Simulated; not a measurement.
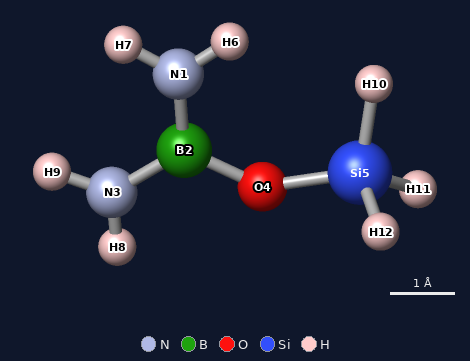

Figure 1. The starting structure (ball-and-stick view, seen at a tilt; atoms are numbered from 1 in the order of the input).

## BSiN2H7O: molecular dynamics (part 1 of 2)

BSiN2H7O, computed with RKS revPBE-d3bjatm/def2-SVP.

The geometry comes from this level: PBE0-D4/def2-TZVP. Figures and captions count atoms from 1; the log counts them from 0 in places.

### The input
```yaml
crystal:
  periodic: [false, false, false]
  atoms:
    - {symbol: N, position_ang: [-0.955318, 1.062031, 0.633415]}
    - {symbol: B, position_ang: [-0.317353, -0.203389, 0.683566]}
    - {symbol: N, position_ang: [-0.417932, -1.056718, 1.805991]}
    - {symbol: O, position_ang: [0.443816, -0.654643, -0.382829]}
    - {symbol: Si, position_ang: [1.035544, -0.013568, -1.759034]}
    - {symbol: H, position_ang: [-0.945077, 1.639995, -0.186515]}
    - {symbol: H, position_ang: [-1.533973, 1.417570, 1.371194]}
    - {symbol: H, position_ang: [0.056405, -1.940101, 1.828565]}
    - {symbol: H, position_ang: [-0.952415, -0.850059, 2.628039]}
    - {symbol: H, position_ang: [0.214352, 1.144778, -2.217917]}
    - {symbol: H, position_ang: [1.017634, -1.057663, -2.812940]}
    - {symbol: H, position_ang: [2.431217, 0.456466, -1.557438]}
basis:
  gaussian: {orbitals: def2-SVP}
hamiltonian: {xc: {name: revPBE}, dispersion: d3bjatm}
md: {timestep: 0.5 fs, n_steps: 20, ensemble: nve, temperature: 1500, initial_velocities: maxwell_boltzmann, seed: 993}
```

Launch command:
```bash
dft run in.yaml --threads 4 --pin off --events-out ev --progress --plain --max-ram 10444MiB
```

### Output
```
Functional definition: revPBE
  name "revPBE"
  cite "Zhang & Yang, Phys. Rev. Lett. 80, 890 (1998) doi:10.1103/PhysRevLett.80.890"
  cite "Perdew, Burke & Ernzerhof, Phys. Rev. Lett. 77, 3865 (1996) doi:10.1103/PhysRevLett.77.3865"
  parameter kappa = 1.245
  parameter beta = 0.06672455060314922
  exchange = pbe_x(kappa = kappa, mu = beta*pi^2/3)
  correlation = pbe_c(beta = beta)
1243 factors; their error is unknown
mean field evaluation 1: about -13673.8797 eV, gradient 8.8e1 eV
mean field evaluation 2: about -13585.3811 eV, gradient 1.8e2 eV
mean field evaluation 4: about -13688.7432 eV, gradient 9.8e0 eV
mean field evaluation 8: about -13688.9491 eV, gradient 3.2e-1 eV
mean field evaluation 16: about -13688.8818 eV, gradient 2.0e-3 eV
mean field -13688.88183387 eV, -503.0571287375 hartree, gradient 1.2e-5 eV, S^2 0.000000; 0 other end points of the search recorded, 0 dependent functions left out
the calculation of the forces begins
reference -13688.88188543 eV, -503.0571306322 hartree; 24, 24 occupied and 85, 85 virtual orbitals, 1243 factors
md step     0: t =     0.00 fs  T =  1500.0 K  F+E_penalty+E_count = -13689.45444472 eV  E_kin = 1.938900 eV  conserved = -13687.51554474 eV  (30 SCF iters)
these checks for a lower state are left out or cut short: starts, cluster_reference, orbital_swaps, neighbouring_geometries, increment
1243 factors; their error is unknown
mean field -13688.78441163 eV, -503.0535485361 hartree, gradient 1.7e-5 eV, S^2 0.000000; 0 other end points of the search recorded, 0 dependent functions left out
[... from here on the field's lines of each further geometry are left out, up to the last ...]
md step     1: t =     0.50 fs  T =  1427.0 K  F+E_penalty+E_count = -13689.35757267 eV  E_kin = 1.844486 eV  conserved = -13687.51308644 eV  (29 SCF iters, 3 dispersion substeps)
md step     2: t =     1.00 fs  T =  1267.8 K  F+E_penalty+E_count = -13689.14581155 eV  E_kin = 1.638726 eV  conserved = -13687.50708580 eV  (30 SCF iters, 3 dispersion substeps)
md step     3: t =     1.50 fs  T =  1089.9 K  F+E_penalty+E_count = -13688.90994764 eV  E_kin = 1.408805 eV  conserved = -13687.50114292 eV  (30 SCF iters, 3 dispersion substeps)
md step     4: t =     2.00 fs  T =   959.6 K  F+E_penalty+E_count = -13688.73933964 eV  E_kin = 1.240326 eV  conserved = -13687.49901367 eV  (30 SCF iters, 3 dispersion substeps)
md step     5: t =     2.50 fs  T =   903.1 K  F+E_penalty+E_count = -13688.66822697 eV  E_kin = 1.167336 eV  conserved = -13687.50089138 eV  (30 SCF iters, 3 dispersion substeps)
md step     6: t =     3.00 fs  T =   903.3 K  F+E_penalty+E_count = -13688.67152101 eV  E_kin = 1.167642 eV  conserved = -13687.50387867 eV  (30 SCF iters, 3 dispersion substeps)
md step     7: t =     3.50 fs  T =   927.3 K  F+E_penalty+E_count = -13688.70433649 eV  E_kin = 1.198589 eV  conserved = -13687.50574784 eV  (30 SCF iters, 3 dispersion substeps)
md step     8: t =     4.00 fs  T =   950.7 K  F+E_penalty+E_count = -13688.73530225 eV  E_kin = 1.228925 eV  conserved = -13687.50637745 eV  (29 SCF iters, 3 dispersion substeps)
md step     9: t =     4.50 fs  T =   962.8 K  F+E_penalty+E_count = -13688.75108793 eV  E_kin = 1.244535 eV  conserved = -13687.50655283 eV  (30 SCF iters, 3 dispersion substeps)
md step    10: t =     5.00 fs  T =   959.0 K  F+E_penalty+E_count = -13688.74637996 eV  E_kin = 1.239569 eV  conserved = -13687.50681094 eV  (30 SCF iters, 3 dispersion substeps)
md step    11: t =     5.50 fs  T =   935.5 K  F+E_penalty+E_count = -13688.71626630 eV  E_kin = 1.209174 eV  conserved = -13687.50709265 eV  (29 SCF iters, 3 dispersion substeps)
md step    12: t =     6.00 fs  T =   890.0 K  F+E_penalty+E_count = -13688.65723334 eV  E_kin = 1.150447 eV  conserved = -13687.50678596 eV  (30 SCF iters, 3 dispersion substeps)
md step    13: t =     6.50 fs  T =   828.5 K  F+E_penalty+E_count = -13688.57610382 eV  E_kin = 1.070956 eV  conserved = -13687.50514803 eV  (30 SCF iters, 3 dispersion substeps)
md step    14: t =     7.00 fs  T =   771.6 K  F+E_penalty+E_count = -13688.49969820 eV  E_kin = 0.997308 eV  conserved = -13687.50238984 eV  (30 SCF iters, 3 dispersion substeps)
md step    15: t =     7.50 fs  T =   749.6 K  F+E_penalty+E_count = -13688.46951359 eV  E_kin = 0.968992 eV  conserved = -13687.50052206 eV  (30 SCF iters, 3 dispersion substeps)
md step    16: t =     8.00 fs  T =   781.3 K  F+E_penalty+E_count = -13688.51178085 eV  E_kin = 1.009937 eV  conserved = -13687.50184430 eV  (29 SCF iters, 3 dispersion substeps)
md step    17: t =     8.50 fs  T =   850.7 K  F+E_penalty+E_count = -13688.60563729 eV  E_kin = 1.099585 eV  conserved = -13687.50605209 eV  (30 SCF iters, 3 dispersion substeps)
md step    18: t =     9.00 fs  T =   911.2 K  F+E_penalty+E_count = -13688.68810981 eV  E_kin = 1.177793 eV  conserved = -13687.51031674 eV  (30 SCF iters, 3 dispersion substeps)
md step    19: t =     9.50 fs  T =   915.2 K  F+E_penalty+E_count = -13688.69507225 eV  E_kin = 1.183050 eV  conserved = -13687.51202253 eV  (30 SCF iters, 3 dispersion substeps)
the calculation of the forces begins
reference -13688.03365926 eV, -503.0259588952 hartree; 24, 24 occupied and 85, 85 virtual orbitals, 1243 factors
1243 factors; their error is unknown
mean field -13688.03360746 eV, -503.0259569916 hartree, gradient 1.8e-5 eV, S^2 0.000000; 1 other end points of the search recorded, 0 dependent functions left out
the calculation of the forces begins
reference -13688.03365926 eV, -503.0259588952 hartree; 24, 24 occupied and 85, 85 virtual orbitals, 1243 factors
md step    20: t =    10.00 fs  T =   843.9 K  F+E_penalty+E_count = -13688.60108431 eV  E_kin = 1.090879 eV  conserved = -13687.51020487 eV  (29 SCF iters, 3 dispersion substeps)
```

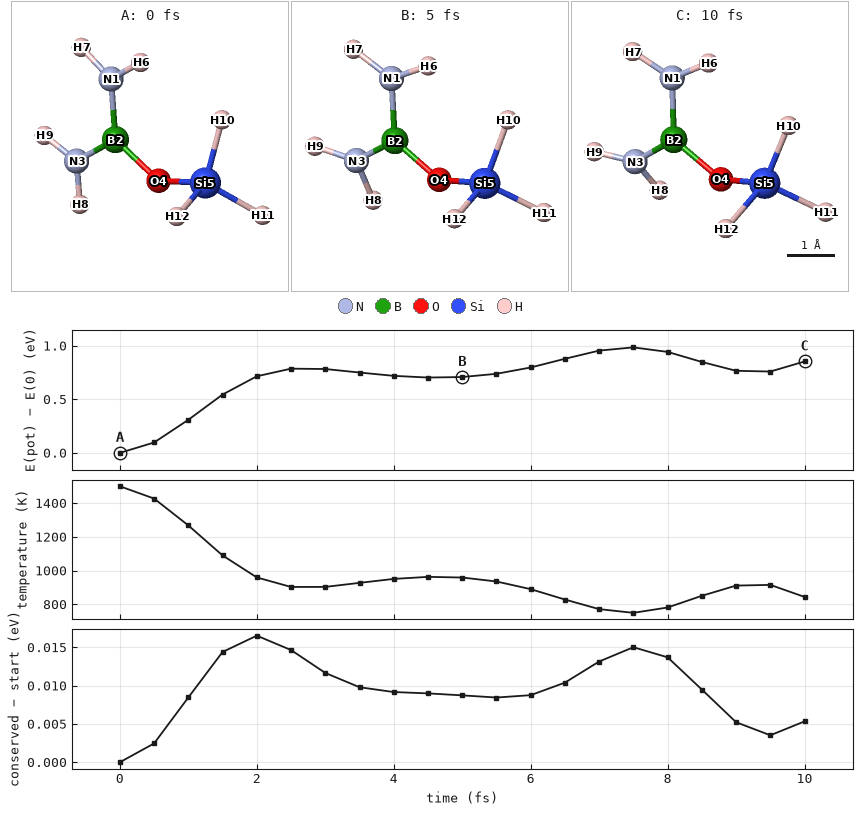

Figure 2. Frames of the molecular dynamics (ball-and-stick, seen at a tilt) above the curves, on which the letters mark them. The trajectory kept here has 21 frames over 10 fs. The temperature starts at 1500 K, ranges from 750 to 1500 K and averages 858 K over the second half. The potential energy ends 0.853 eV above its first value. The conserved quantity stays within 0.017 eV. After an unweighted best fit of the last frame on the first, the root-mean-square displacement is 0.27 Å, and H9 has moved furthest (0.46 Å).

```
Total energy: -13688.60113611 eV, -503.0468132850 hartree
Atom 0 at    -1.016426     1.033593     0.619093 Å, force     0.117157     0.835319     0.903086 eV/Å
Atom 1 at    -0.288712    -0.171372     0.708691 Å, force    -0.637297    -0.171064     0.614940 eV/Å
Atom 2 at    -0.371875    -1.030558     1.834938 Å, force     0.848040     0.403884    -1.796857 eV/Å
Atom 3 at     0.352703    -0.717888    -0.393856 Å, force     0.360481     0.435704    -1.491037 eV/Å
Atom 4 at     1.065572     0.014620    -1.759668 Å, force     1.741592    -0.876945     0.466244 eV/Å
Atom 5 at    -1.122740     1.431530    -0.292175 Å, force    -0.065013     0.930805    -0.568815 eV/Å
Atom 6 at    -1.241275     1.624509     1.436006 Å, force    -0.125691    -0.354747    -0.696671 eV/Å
Atom 7 at    -0.366336    -1.960373     1.508960 Å, force     0.405151    -1.884193     0.035675 eV/Å
Atom 8 at    -0.526652    -0.905678     2.780513 Å, force    -0.729090     0.523666     2.349145 eV/Å
Atom 9 at     0.402359     1.179917    -2.435144 Å, force    -0.144359     0.367555     0.435402 eV/Å
Atom 10 at     0.964911    -1.026084    -2.874909 Å, force     0.320377     0.145824     0.376526 eV/Å
Atom 11 at     2.689354     0.373901    -1.350272 Å, force    -2.091349    -0.355808    -0.627639 eV/Å
Dipole moment:    -0.214161     0.247500     0.227928 e Å
```

### Trajectory as extended XYZ (Å, eV, eV/Å), 17 of the 21 frames kept, from step=0 to step=20
```
12
Properties=species:S:1:pos:R:3:forces:R:3 step=0 time_fs=0.0 energy=-13689.45444 temperature=1500.0
N    -0.9553    1.0620    0.6334    0.1159  -0.0439   0.0221
B    -0.3174   -0.2034    0.6836   -0.1269   0.0630   0.1386
N    -0.4179   -1.0567    1.8060    0.0010   0.0481  -0.0427
O     0.4438   -0.6546   -0.3828   -0.0751  -0.7516   0.5073
Si    1.0355   -0.0136   -1.7590    0.3489   0.3290  -0.7496
H    -0.9451    1.6400   -0.1865   -0.0097   0.3911  -0.5206
H    -1.5340    1.4176    1.3712   -0.3968   0.2511   0.4839
H     0.0564   -1.9401    1.8286    0.3164  -0.5909   0.0242
H    -0.9524   -0.8501    2.6280   -0.3565   0.1248   0.5624
H     0.2144    1.1448   -2.2179   -0.1787   0.2782  -0.1529
H     1.0176   -1.0577   -2.8129    0.0151  -0.2259  -0.2803
H     2.4312    0.4565   -1.5574    0.3463   0.1271   0.0076
12
Properties=species:S:1:pos:R:3:forces:R:3 step=1 time_fs=0.5 energy=-13689.35757 temperature=1427.0
N    -0.9578    1.0595    0.6322   -0.5126   0.5615   0.6597
B    -0.3137   -0.2042    0.6838   -0.3360   0.2375   0.2572
N    -0.4157   -1.0534    1.8060   -0.1088   1.0421  -0.7312
O     0.4385   -0.6570   -0.3819    0.0357  -0.7352   0.2457
Si    1.0387   -0.0120   -1.7584   -0.4753   0.1994  -0.7849
H    -0.9485    1.6229   -0.2084   -0.0837   0.2537  -0.1139
H    -1.5329    1.4346    1.4050    0.3635  -0.2000  -0.6137
H     0.0166   -1.9250    1.8121    1.0939  -2.0548  -0.0470
H    -0.9170   -0.8681    2.6297   -0.9512   0.4687   1.3867
H     0.2184    1.1530   -2.2379   -0.0838   0.1433  -0.0544
H     1.0126   -1.0511   -2.8126    0.0211  -0.2800  -0.3174
H     2.4005    0.4372   -1.5531    1.0371   0.3640   0.1132
12
Properties=species:S:1:pos:R:3:forces:R:3 step=2 time_fs=1.0 energy=-13689.14581 temperature=1267.8
N    -0.9604    1.0570    0.6310   -0.9399   1.0828   1.0716
B    -0.3101   -0.2049    0.6842   -0.5367   0.4225   0.3703
N    -0.4136   -1.0499    1.8059   -0.2045   1.9930  -1.2417
O     0.4333   -0.6595   -0.3810    0.1472  -0.7193  -0.0199
Si    1.0418   -0.0104   -1.7578   -1.3626   0.0430  -0.8513
H    -0.9521    1.6065   -0.2305   -0.1471   0.1172   0.3144
H    -1.5309    1.4511    1.4374    0.9108  -0.5689  -1.5075
H    -0.0205   -1.9149    1.7955    1.7077  -3.4211  -0.1759
H    -0.8839   -0.8851    2.6347   -1.4010   0.7494   2.0987
H     0.2222    1.1617   -2.2580    0.0111   0.0094   0.0465
H     1.0075   -1.0453   -2.8131    0.0274  -0.3203  -0.3412
H     2.3723    0.4188   -1.5485    1.7877   0.6122   0.2360
12
Properties=species:S:1:pos:R:3:forces:R:3 step=4 time_fs=2.0 energy=-13688.73934 temperature=959.6
N    -0.9662    1.0527    0.6293   -1.2763   1.7505   1.3377
B    -0.3032   -0.2060    0.6851   -0.8959   0.8292   0.5348
N    -0.4094   -1.0418    1.8050   -0.1146   2.2884  -1.0999
O     0.4228   -0.6648   -0.3792    0.3642  -0.6855  -0.5495
Si    1.0475   -0.0073   -1.7568   -3.0225  -0.2767  -1.0346
H    -0.9606    1.5742   -0.2716   -0.2382  -0.0672   1.0713
H    -1.5196    1.4795    1.4898    1.4462  -1.0257  -2.6340
H    -0.0818   -1.9212    1.7607    1.8701  -4.2579  -0.4573
H    -0.8283   -0.9133    2.6607   -1.5405   0.9867   2.4397
H     0.2302    1.1787   -2.2977    0.1852  -0.2317   0.2446
H     0.9977   -1.0359   -2.8164    0.0446  -0.3534  -0.3420
H     2.3304    0.3870   -1.5372    3.1778   1.0434   0.4893
12
Properties=species:S:1:pos:R:3:forces:R:3 step=5 time_fs=2.5 energy=-13688.66823 temperature=903.1
N    -0.9694    1.0510    0.6288   -1.2597   1.8928   1.2982
B    -0.3001   -0.2063    0.6857   -1.0476   1.0438   0.5709
N    -0.4073   -1.0372    1.8042    0.0503   1.2885  -0.4146
O     0.4176   -0.6677   -0.3783    0.4656  -0.6653  -0.8050
Si    1.0501   -0.0057   -1.7565   -3.5941  -0.3882  -1.1147
H    -0.9656    1.5579   -0.2887   -0.2669  -0.0946   1.3448
H    -1.5090    1.4902    1.5071    1.5085  -1.1307  -2.9146
H    -0.1057   -1.9397    1.7418    1.4569  -3.3902  -0.4931
H    -0.8061   -0.9239    2.6825   -1.2503   0.9536   1.9251
H     0.2347    1.1865   -2.3167    0.2586  -0.3312   0.3371
H     0.9929   -1.0324   -2.8193    0.0569  -0.3460  -0.3179
H     2.3202    0.3747   -1.5300    3.6218   1.1674   0.5838
```

Cost: the run behind this (12 atoms in its input) took 23 s of wall time on 4 threads of Arm Neoverse V1. The host was shared with other jobs. The program was a development build.
